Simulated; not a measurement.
# Phonon dispersion of MgSc

MgSc, cubic, space group Pm3̄m (No. 221); a = 3.563 Å. The phonons were computed with PBEsol by linear response on a 4 × 4 × 4 mesh of wavevectors, at the computed lattice constants. Acoustic and optical branches have colours of their own. The density of states beside it is slightly smoothed.

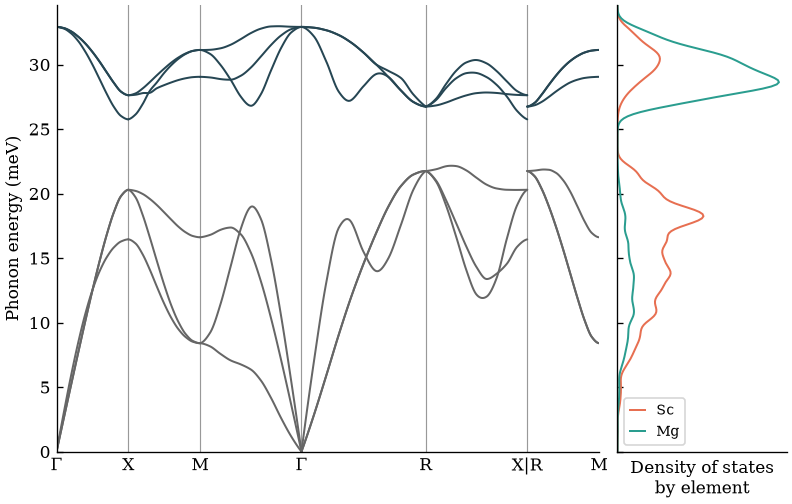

With two atoms in the primitive cell there are six branches, three of them acoustic. A gap from 22.1 to 25.8 meV parts the acoustic from the optical branches. Under the gap Sc carries about 80 % of the kinetic energy, over it Mg carries about 80 %. The slopes of the acoustic branches next to Γ give speeds of sound towards X of 4.4 km/s for the two transverse waves and 5.1 km/s for the longitudinal one.

Whether MgSc takes this structure at room conditions isn't tested here.

Cost of the run (DFPT phonons, PBEsol, MgSc, 2 atoms, k-mesh 12×12×12, cutoff 420 eV, q-mesh 4×4×4): 6.7 min of wall time on 4 threads of Arm Neoverse N1, shared host.
